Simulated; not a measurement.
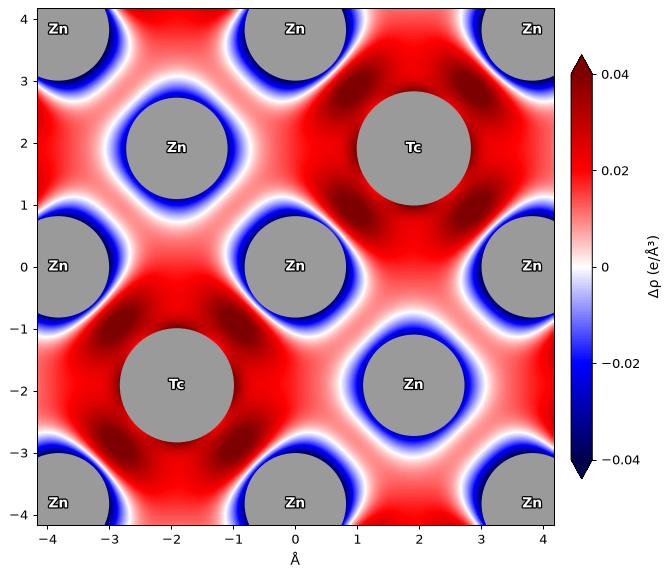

Zn₇Tc. Density of the crystal less the sum of free-atom densities: a map on the (100) plane of the conventional cell, with grey discs over the atomic cores. Cores are masked to 0.8 Å (Zn) and 0.9 Å (Tc).

Space group Fm-3m; the calculation finds a residual pressure of about −6 GPa at this fixed cell. The cell comes from a database of computed structures, not from a measurement.

All numbers below come from DFT LDA, scalar-relativistic, plane waves, PAW.

Core electrons are frozen (PAW), so the fields are smoothed inside the atomic spheres.

The calculation's input:

```
crystal:
  lattice:
    - [0.0, 3.82290968, 3.82290968]
    - [3.82290968, 0.0, 3.82290968]
    - [3.82290968, 3.82290968, 0.0]
  atoms:
    - { symbol: Zn, position: [0.5, 0.0, 0.0] }
    - { symbol: Zn, position: [0.0, 0.5, 0.5] }
    - { symbol: Zn, position: [0.0, 0.5, 0.0] }
    - { symbol: Zn, position: [0.5, 0.0, 0.5] }
    - { symbol: Zn, position: [0.0, 0.0, 0.5] }
    - { symbol: Zn, position: [0.5, 0.5, 0.0] }
    - { symbol: Zn, position: [0.5, 0.5, 0.5] }
    - { symbol: Tc, position: [0.0, 0.0, 0.0] }
basis:
  ecutwfc: 600
  fft_grid_basis: typed
kpoints:
  mp_grid: { grid: [8, 8, 8] }
hamiltonian:
  xc: lda
scf:
  occupations: { method: gaussian, width: 0.05 }
output:
  forces: true
  stress: true
  eigenvalues: true
  bader: true
  write_density: true
  volumetric_format: npy
  elf: true
```

Command:

```sh
dft run input.yaml --threads 2 --pin off --max-ram 4096MiB --backend cpu --events-out ev --progress --plain --runs-dir out
```

The picture shows the conventional cell (a = 7.65 Å, b = 7.65 Å, c = 7.65 Å, α = 90.00°, β = 90.00°, γ = 90.00°).

**What does the deformation density say about the bonding?**

Zn–Zn (2.70 Å): Δρ is +0.015 e/Å³ at the midpoint.
Tc–Zn (2.70 Å): Δρ is +0.04 e/Å³ at the midpoint.
Over the whole cell, outside the masked cores, the largest gain, 0.05 e/Å³, lies 1.6 Å from a zinc nucleus and 1.6 Å from a technetium one, and the largest loss lies at the edge of the masked core of Zn.
The rearranged charge, half the integral of |Δρ|, is about 0.16 e an atom.

Cost of the run: 44 s on 2 threads of Arm Neoverse V1 (shared host), peak memory 0.58 GiB.
